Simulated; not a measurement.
## NbAs2: geometry relaxation (part 1 of 2)

- system: NbAs2 (C2, 6 atoms in the cell)
- method: DFT r2SCAN, scalar-relativistic, plane waves, PAW, no spin polarisation

The structure derives from an entry of the Crystallography Open Database. Figures and captions count atoms from 1; the log counts them from 0 in places.

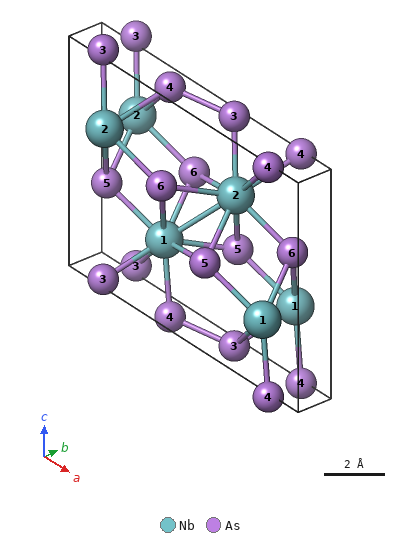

Fig. 1: The structure as given in the input (ball-and-stick view of the cell 2 times as large as that of the calculation, set on its symmetry axes, seen slightly off an axis; atoms are numbered from 1 in the order of the input).

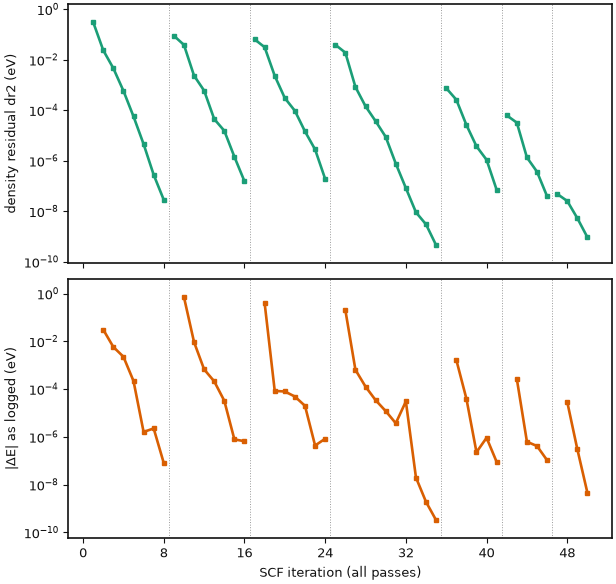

Fig. 2: Convergence of the self-consistent field: density residual dr2 and size of the energy change against the SCF iteration. The dotted lines part the SCF passes of the relaxation: geometry steps, rejected trials and re-solves on a re-selected basis. The 7 passes take 4 to 11 iterations each, 50 in all.

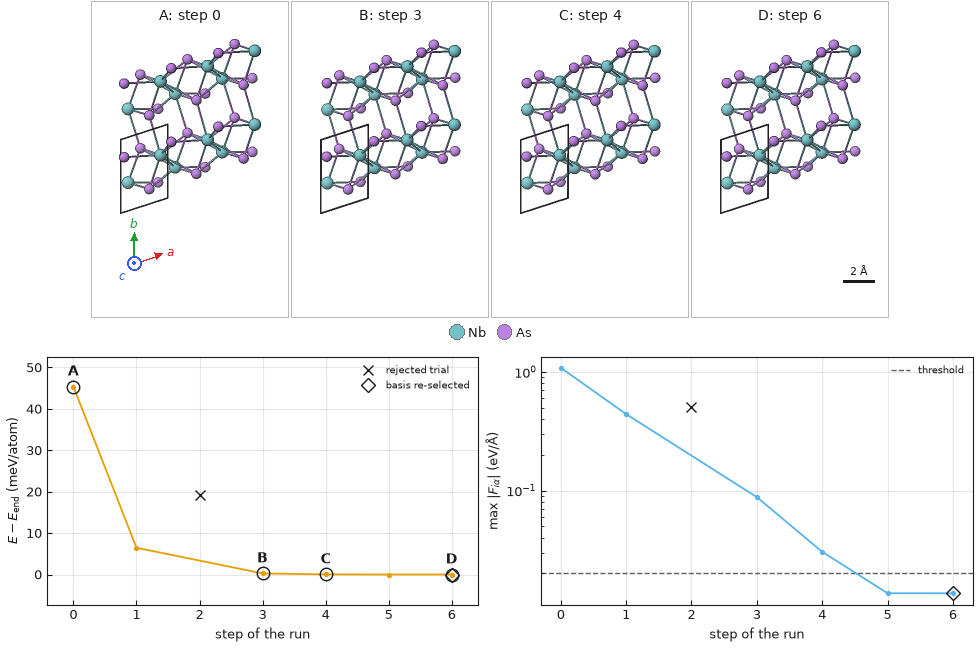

Fig. 3: Frames of the relaxation (ball-and-stick view of the reduced cell, repeated 3 × 2 × 1, along the c axis) above the curves, on which the letters mark them (the first geometry is step 0 here and step 1 in the log).

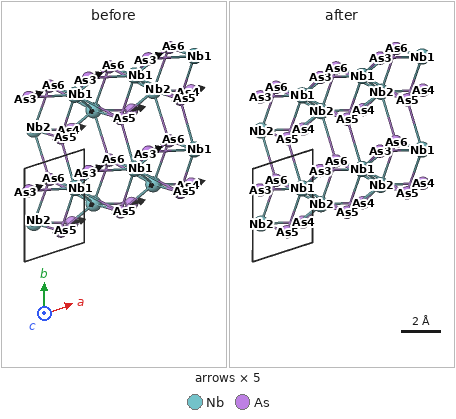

Fig. 4: Before (left) and after (right) the relaxation, at one scale (ball-and-stick view of the reduced cell, repeated 3 × 2 × 1, along the c axis). The black arrows give the displacements (without the part carried along by the change of the cell), magnified 5 times. The energy falls by 45.4 meV per atom in 5 geometry steps. Largest force component: 1.1 eV/Å at the start, 0.014 eV/Å at the end. Pressure: 3.38 GPa at the start and 2.50 GPa at the end. The line search rejected the trial step at point 2 (counted from 0) and went back. The largest moves relative to the cell, 0.17 Å, are those of As3 and As4. Largest moves by element: As 0.17 Å, Nb 0.06 Å. The drawn cell changes at constant volume: a 3.382 → 3.393 Å (+0.3 %), b 4.975 → 4.962 Å (−0.3 %), c stays at 7.043 Å, γ 70.1° → 70.0°. Among the contacts that change: Nb1–As3 2.823 → 2.656 Å, Nb1–As5 2.665 → 2.697 Å, Nb1–As6 2.751 → 2.725 Å, Nb1–Nb2 3.007 → 3.026 Å. Among the angles that change: Nb1–As3–Nb2 120.0° → 115.1°, Nb1–As3–Nb2 110.3° → 115.1°. The space group (tolerance 0.01 Å) goes from C2 (No. 5) to C2/m (No. 12). A last SCF at the same geometry on a re-selected plane-wave basis shifts the energy by +0.0 meV per atom. (Atoms are counted from 1 in the order of the input.)

The input that produced these results follows, with the program's output.

The input:
```yaml
crystal:
  lattice:
    - [4.6785002311, -1.6911500835, 0.0]
    - [4.6785002311, 1.6911500835, 0.0]
    - [-3.8322301893, 0.0, 6.784490335]
  atoms:
    - { symbol: Nb, position: [0.8444, 0.8444, 0.3044] }
    - { symbol: Nb, position: [0.1556, 0.1556, 0.6956] }
    - { symbol: As, position: [0.0729, 0.2069, 0.0257] }
    - { symbol: As, position: [0.7931, 0.9271, 0.9743] }
    - { symbol: As, position: [0.6068, 0.5828, 0.3928] }
    - { symbol: As, position: [0.4172, 0.3932, 0.6072] }
basis:
  ecutwfc: 500
  ecutrho_ratio: 4
kpoints:
  mp_grid: { grid: [10, 10, 4] }
hamiltonian:
  xc: r2scan
scf:
  occupations: { method: gaussian, width: 0.05 }
output:
  forces: true
  stress: true
  eigenvalues: true
relax:
  f_tol: 0.02
  max_steps: 40
  cell: { stress_tol: 0.2, fix: [volume] }
```

Launch command:
```bash
dft run input.yaml --threads 8 --pin off --max-ram 15360MiB --backend cpu --events-out ev --progress --plain --runs-dir out
```

Output:
```
Engine: dft, aarch64-unknown-linux-gnu
Pseudopotentials: kind: paw
Pseudopotential: Nb, paw, valence charge 13, recommended cutoff 500 eV (meta_gga), Nb.paw
Pseudopotential: As, paw, valence charge 15, recommended cutoff 500 eV (meta_gga), As.paw
Functional definition: r2SCAN
  parameter k0 = 0.174
  parameter k1 = 0.065
  parameter a1 = 4.9479
  exchange = r2scan_x(k0 = k0, k1 = k1, a1 = a1)
  correlation = r2scan_c
Crystal: 6 atoms, lattice volume = 107.358 Å³
Basis set: ecut = 500 eV, 2703 PW (Γ), exchange–correlation on 160×160×240 points (64 copies of the dense FFT grid, shifted against one another)
Bands: 52, of which v1, the nominal top of the filled ones, is band 43 counted from 1 (42 counted from 0)
Symmetry: 2 space group operations
Space group: C2 (ITA 5), of the structure as read, at distance tolerance 4.8e-5 Å
k-points: 117 of 400 (time reversal used)
Non-local potential: Nb, projectors of the file, l = 0: 3, l = 1: 2, l = 2: 2, l = 3: 1
Non-local potential: As, projectors of the file, l = 0: 2, l = 1: 2, l = 2: 3, l = 3: 1
PAW form: soft (Blöchl's): semilocal exchange-correlation on the pseudo side does not see the compensation charge
PAW frozen core: Nb, regenerated for the run's functional (the file was generated under x = pbe(κ = 0.804, μ = 0.2195149727645171), c = pbe(β = 0.06672455060314922))
PAW frozen core: As, regenerated for the run's functional (the file was generated under x = pbe(κ = 0.804, μ = 0.2195149727645171), c = pbe(β = 0.06672455060314922))
PAW one-centre angular grid: Nb, 590 points (default); XC on 160 Gauss nodes
PAW one-centre angular grid: As, 590 points (default); XC on 160 Gauss nodes
Initial density: superposition of atomic densities (neutral atoms: chi_scale 0, normalization atom), corrected by the library's trained network
Initial wavefunctions: pseudopotential atomic-orbital guess
Functional: x = r2scan, c = r2scan; τ floored in thin density (d = 2e-4 eV/Å³)
SCF iter   1: F=—  HF=-28588.904287 eV  |F-HF|=—  |Δ(HF+E_count)|=         —  Δρ=1.25e-2  dr2=3.12e-1  dr2_τ=4.35e-2  ethr=1.77e-3  ⟨swp⟩=6.2  Hψ=20961  notcnv=0  defer=8
preconditioner: auto → Kerker (q_TF=auto, 2.629 Å⁻¹)  [metal: Δε(μ)=0.031 eV  Ē_g=8.259 eV  σ=0.050 eV  W_gap=0.32  n_scr=30 (ndim 8)  ℏωp=19.6 eV  f_vac=0.000  D(μ)=0.48/eV (n_scr^D=0)]
SCF iter   2: F=—  HF=-28588.935282 eV  |F-HF|=—  |Δ(HF+E_count)|=   3.10e-2  Δρ=5.12e-3  dr2=2.39e-2  dr2_τ=6.93e-3  ethr=3.62e-4  ⟨swp⟩=2.4  Hψ=10263  notcnv=0  defer=338
SCF iter   3: F=—  HF=-28588.941132 eV  |F-HF|=—  |Δ(HF+E_count)|=   5.85e-3  Δρ=2.57e-3  dr2=4.63e-3  dr2_τ=1.81e-4  ethr=2.77e-5  ⟨swp⟩=2.4  Hψ=8683  notcnv=0  defer=338
SCF iter   4: F=—  HF=-28588.943410 eV  |F-HF|=—  |Δ(HF+E_count)|=   2.28e-3  Δρ=7.71e-4  dr2=5.93e-4  dr2_τ=2.60e-5  ethr=5.38e-6  ⟨swp⟩=2.0  Hψ=7214  notcnv=0  defer=338
SCF iter   5: F=—  HF=-28588.943630 eV  |F-HF|=—  |Δ(HF+E_count)|=   2.20e-4  Δρ=2.15e-4  dr2=5.73e-5  dr2_τ=1.85e-6  ethr=6.89e-7  ⟨swp⟩=3.0  Hψ=10774  notcnv=0  defer=338
SCF iter   6: F=—  HF=-28588.943628 eV  |F-HF|=—  |Δ(HF+E_count)|=   1.62e-6  Δρ=5.85e-5  dr2=4.61e-6  dr2_τ=1.93e-7  ethr=6.66e-8  ⟨swp⟩=2.0  Hψ=7508  notcnv=0  defer=338
SCF iter   7: F=—  HF=-28588.943631 eV  |F-HF|=—  |Δ(HF+E_count)|=   2.27e-6  Δρ=1.26e-5  dr2=2.80e-7  dr2_τ=5.29e-9  ethr=5.36e-9  ⟨swp⟩=2.0  Hψ=8112  notcnv=0  defer=338
SCF iter   8: F=-28588.943631 eV  HF=-28588.943631 eV  |F-HF|=4.07e-8  |Δ(HF+E_count)|=   8.07e-8  Δρ=4.74e-6  dr2=2.86e-8  dr2_τ=1.05e-9  ethr=1.16e-10  ⟨swp⟩=9.0  Hψ=23502  notcnv=0
SCF 1 converged in 8 iterations: F = -28588.943631 eV  dr2 = 2.86e-8
  greatest PAW one-centre occupation: 1.000 electrons in one spin orbital (limit 2), on the Nb atom at site 1 (counted from 0), in its partial waves of l = 0
relax step   1: F+E_penalty+E_count = -28588.94363058 eV  Δ(F+E_penalty+E_count) = +0.000e0 eV  max|allowed force component| = 1.085e0 eV/Å  Δτ_max = 0.0000 Å  P = +3.377 GPa  Ω = 107.358 Å³  fix = [volume]  reactions: volume +3.377 GPa  (8 SCF iters, dr2 threshold 1.00e-7 eV, accepted)
Initial density: handed on by an earlier stage of this run
Initial wavefunctions: those handed on with the density
iter 1 solved again at ethr=1.03e-4 eV; its pass at ethr=3.10e-3 eV (dr2=8.89e-2 eV) is discarded
SCF iter   1: F=—  HF=-28588.448687 eV  |F-HF|=—  |Δ(HF+E_count)|=         —  Δρ=9.86e-3  dr2=8.99e-2  dr2_τ=1.56e0  ethr=1.03e-4  ⟨swp⟩=1.9  Hψ=26049  notcnv=0
preconditioner: auto → Resta (q_TF=auto, 2.629 Å⁻¹)  ε∞=6.8  [insulator: Δε(μ)=0.066 eV  Ē_g=8.181 eV  σ=0.050 eV  W_gap=0.65  n_scr=30 (ndim 8)  ℏωp=19.6 eV  f_vac=0.000  D(μ)=0.22/eV (n_scr^D=0)  ε∞_Penn≈6.8]
SCF iter   2: F=—  HF=-28589.166961 eV  |F-HF|=—  |Δ(HF+E_count)|=   7.18e-1  Δρ=7.18e-3  dr2=3.90e-2  dr2_τ=1.22e-3  ethr=1.03e-4  ⟨swp⟩=3.0  Hψ=12882  notcnv=0
preconditioner: auto → Kerker (q_TF=auto, 2.629 Å⁻¹)  [metal: Δε(μ)=0.020 eV  Ē_g=8.184 eV  σ=0.050 eV  W_gap=0.22  n_scr=30 (ndim 8)  ℏωp=19.6 eV  f_vac=0.000  D(μ)=0.28/eV (n_scr^D=0)]
SCF iter   3: F=—  HF=-28589.176334 eV  |F-HF|=—  |Δ(HF+E_count)|=   9.37e-3  Δρ=1.39e-3  dr2=2.36e-3  dr2_τ=4.87e-4  ethr=4.53e-5  ⟨swp⟩=2.0  Hψ=9391  notcnv=0
SCF iter   4: F=—  HF=-28589.177008 eV  |F-HF|=—  |Δ(HF+E_count)|=   6.74e-4  Δρ=6.51e-4  dr2=6.04e-4  dr2_τ=2.05e-5  ethr=2.74e-6  ⟨swp⟩=2.9  Hψ=11087  notcnv=0
SCF iter   5: F=—  HF=-28589.177221 eV  |F-HF|=—  |Δ(HF+E_count)|=   2.13e-4  Δρ=1.76e-4  dr2=4.52e-5  dr2_τ=1.71e-6  ethr=7.02e-7  ⟨swp⟩=2.0  Hψ=10882  notcnv=0
SCF iter   6: F=—  HF=-28589.177189 eV  |F-HF|=—  |Δ(HF+E_count)|=   3.27e-5  Δρ=7.54e-5  dr2=1.55e-5  dr2_τ=9.33e-7  ethr=5.25e-8  ⟨swp⟩=2.0  Hψ=10882  notcnv=0
SCF iter   7: F=—  HF=-28589.177188 eV  |F-HF|=—  |Δ(HF+E_count)|=   7.89e-7  Δρ=3.73e-5  dr2=1.45e-6  dr2_τ=1.19e-7  ethr=1.80e-8  ⟨swp⟩=2.0  Hψ=10882  notcnv=0
SCF iter   8: F=-28589.177188 eV  HF=-28589.177188 eV  |F-HF|=1.42e-8  |Δ(HF+E_count)|=   6.64e-7  Δρ=1.03e-5  dr2=1.55e-7  dr2_τ=8.17e-9  ethr=6.98e-10  ⟨swp⟩=5.1  Hψ=21896  notcnv=0
SCF 2 converged in 8 iterations: F = -28589.177188 eV  dr2 = 1.55e-7
relax step   2: F+E_penalty+E_count = -28589.17718841 eV  Δ(F+E_penalty+E_count) = -2.336e-1 eV  max|allowed force component| = 4.414e-1 eV/Å  Δτ_max = 0.1961 Å  P = +2.836 GPa  Ω = 107.358 Å³  energy of the carried Pulay correction = -1.481e-17 eV  fix = [volume]  reactions: volume +2.836 GPa  (8 SCF iters, dr2 threshold 6.00e-7 eV, accepted)
Basis set: ecut = 500 eV, 2723 PW (Γ), exchange–correlation on 160×160×240 points (64 copies of the dense FFT grid, shifted against one another)
iter 1 solved again at ethr=7.46e-5 eV; its pass at ethr=3.10e-3 eV (dr2=6.42e-2 eV) is discarded
SCF iter   1: F=—  HF=-28588.703461 eV  |F-HF|=—  |Δ(HF+E_count)|=         —  Δρ=7.66e-3  dr2=6.51e-2  dr2_τ=9.73e-1  ethr=7.46e-5  ⟨swp⟩=2.0  Hψ=28492  notcnv=0
preconditioner: auto → Kerker (q_TF=auto, 2.629 Å⁻¹)  [metal: Δε(μ)=0.023 eV  Ē_g=8.138 eV  σ=0.050 eV  W_gap=0.26  n_scr=30 (ndim 8)  ℏωp=19.6 eV  f_vac=0.000  D(μ)=0.65/eV (n_scr^D=2)]
SCF iter   2: F=—  HF=-28589.100010 eV  |F-HF|=—  |Δ(HF+E_count)|=   3.97e-1  Δρ=5.55e-3  dr2=3.15e-2  dr2_τ=8.20e-4  ethr=7.46e-5  ⟨swp⟩=2.3  Hψ=12233  notcnv=0
SCF iter   3: F=—  HF=-28589.099926 eV  |F-HF|=—  |Δ(HF+E_count)|=   8.44e-5  Δρ=1.29e-3  dr2=2.32e-3  dr2_τ=4.27e-4  ethr=3.67e-5  ⟨swp⟩=3.1  Hψ=12099  notcnv=0
SCF iter   4: F=—  HF=-28589.100006 eV  |F-HF|=—  |Δ(HF+E_count)|=   8.00e-5  Δρ=5.68e-4  dr2=3.06e-4  dr2_τ=6.20e-5  ethr=2.69e-6  ⟨swp⟩=2.6  Hψ=8794  notcnv=0
SCF iter   5: F=—  HF=-28589.100055 eV  |F-HF|=—  |Δ(HF+E_count)|=   4.91e-5  Δρ=2.73e-4  dr2=9.56e-5  dr2_τ=3.34e-6  ethr=3.56e-7  ⟨swp⟩=2.0  Hψ=9702  notcnv=0
SCF iter   6: F=—  HF=-28589.100075 eV  |F-HF|=—  |Δ(HF+E_count)|=   2.00e-5  Δρ=8.90e-5  dr2=1.46e-5  dr2_τ=3.93e-7  ethr=1.11e-7  ⟨swp⟩=2.0  Hψ=9711  notcnv=0
SCF iter   7: F=—  HF=-28589.100075 eV  |F-HF|=—  |Δ(HF+E_count)|=   4.38e-7  Δρ=4.05e-5  dr2=2.83e-6  dr2_τ=9.06e-8  ethr=1.70e-8  ⟨swp⟩=2.0  Hψ=10759  notcnv=0
SCF iter   8: F=-28589.100076 eV  HF=-28589.100076 eV  |F-HF|=3.02e-8  |Δ(HF+E_count)|=   8.41e-7  Δρ=1.15e-5  dr2=1.92e-7  dr2_τ=4.97e-9  ethr=6.98e-10  ⟨swp⟩=5.4  Hψ=22031  notcnv=0
SCF 3 converged in 8 iterations: F = -28589.100076 eV  dr2 = 1.92e-7
relax step   3: F+E_penalty+E_count = -28589.10007597 eV  Δ(F+E_penalty+E_count) = +7.711e-2 eV  max|allowed force component| = 5.068e-1 eV/Å  Δτ_max = 0.0760 Å  P = +2.025 GPa  Ω = 107.358 Å³  fix = [volume]  (8 SCF iters, dr2 threshold 6.00e-7 eV, rejected (line search))
Basis set: ecut = 500 eV, 2707 PW (Γ), exchange–correlation on 160×160×240 points (64 copies of the dense FFT grid, shifted against one another)
iter 1 solved again at ethr=4.56e-5 eV; its pass at ethr=3.10e-3 eV (dr2=3.93e-2 eV) is discarded
SCF iter   1: F=—  HF=-28589.009970 eV  |F-HF|=—  |Δ(HF+E_count)|=         —  Δρ=6.44e-3  dr2=3.98e-2  dr2_τ=3.92e-1  ethr=4.56e-5  ⟨swp⟩=2.0  Hψ=29061  notcnv=0
preconditioner: auto → Kerker (q_TF=auto, 2.629 Å⁻¹)  [metal: Δε(μ)=0.020 eV  Ē_g=8.183 eV  σ=0.050 eV  W_gap=0.22  n_scr=30 (ndim 8)  ℏωp=19.6 eV  f_vac=0.000  D(μ)=0.44/eV (n_scr^D=0)]
SCF iter   2: F=—  HF=-28589.213573 eV  |F-HF|=—  |Δ(HF+E_count)|=   2.04e-1  Δρ=4.65e-3  dr2=1.92e-2  dr2_τ=5.48e-4  ethr=4.56e-5  ⟨swp⟩=2.1  Hψ=12182  notcnv=0
SCF iter   3: F=—  HF=-28589.214217 eV  |F-HF|=—  |Δ(HF+E_count)|=   6.44e-4  Δρ=8.15e-4  dr2=8.41e-4  dr2_τ=1.93e-4  ethr=2.23e-5  ⟨swp⟩=2.0  Hψ=11361  notcnv=0  defer=6
SCF iter   4: F=—  HF=-28589.214345 eV  |F-HF|=—  |Δ(HF+E_count)|=   1.28e-4  Δρ=4.15e-4  dr2=1.45e-4  dr2_τ=1.31e-5  ethr=9.78e-7  ⟨swp⟩=2.0  Hψ=9707  notcnv=0  defer=6
SCF iter   5: F=—  HF=-28589.214380 eV  |F-HF|=—  |Δ(HF+E_count)|=   3.46e-5  Δρ=1.73e-4  dr2=3.73e-5  dr2_τ=1.75e-6  ethr=1.68e-7  ⟨swp⟩=2.0  Hψ=9706  notcnv=0  defer=6
SCF iter   6: F=—  HF=-28589.214392 eV  |F-HF|=—  |Δ(HF+E_count)|=   1.21e-5  Δρ=7.61e-5  dr2=8.91e-6  dr2_τ=2.34e-7  ethr=4.34e-8  ⟨swp⟩=2.0  Hψ=9705  notcnv=0  defer=6
SCF iter   7: F=—  HF=-28589.214396 eV  |F-HF|=—  |Δ(HF+E_count)|=   3.75e-6  Δρ=2.18e-5  dr2=7.76e-7  dr2_τ=3.26e-8  ethr=1.04e-8  ⟨swp⟩=2.0  Hψ=7822  notcnv=0  defer=6
SCF iter   8: F=—  HF=-28589.214365 eV  |F-HF|=—  |Δ(HF+E_count)|=   3.07e-5  Δρ=5.83e-6  dr2=8.37e-8  dr2_τ=3.25e-9  ethr=9.03e-10  ⟨swp⟩=2.0  Hψ=9706  notcnv=0  defer=6
SCF iter   9: F=—  HF=-28589.214365 eV  |F-HF|=—  |Δ(HF+E_count)|=   2.00e-8  Δρ=2.31e-6  dr2=9.17e-9  dr2_τ=1.59e-10  ethr=9.73e-11  ⟨swp⟩=2.0  Hψ=10876  notcnv=0  defer=6
SCF iter  10: F=—  HF=-28589.214365 eV  |F-HF|=—  |Δ(HF+E_count)|=   1.90e-9  Δρ=1.13e-6  dr2=3.04e-9  dr2_τ=3.87e-11  ethr=1.07e-11  ⟨swp⟩=2.0  Hψ=10877  notcnv=0  defer=6
SCF iter  11: F=-28589.214365 eV  HF=-28589.214365 eV  |F-HF|=2.26e-10  |Δ(HF+E_count)|=  3.27e-10  Δρ=3.93e-7  dr2=4.56e-10  dr2_τ=4.39e-12  ethr=1.12e-12  ⟨swp⟩=2.1  Hψ=22539  notcnv=0
SCF 4 converged in 11 iterations: F = -28589.214365 eV  dr2 = 4.56e-10
relax step   4: F+E_penalty+E_count = -28589.21436500 eV  Δ(F+E_penalty+E_count) = -3.718e-2 eV  max|allowed force component| = 8.809e-2 eV/Å  Δτ_max = 0.0382 Å  P = +2.604 GPa  Ω = 107.358 Å³  energy of the carried Pulay correction = -1.481e-17 eV  fix = [volume]  reactions: volume +2.604 GPa  (11 SCF iters, accepted)
iter 1 solved again at ethr=8.75e-7 eV; its pass at ethr=3.10e-3 eV (dr2=7.52e-4 eV) is discarded
```

Run time: the r2SCAN fixed-volume relaxation behind this (6 atoms in its input) needed 98 s on 8 threads of Arm Neoverse V2, with a peak memory of 1.3 GiB. The host was shared, so the time is rough. The program was a development build.
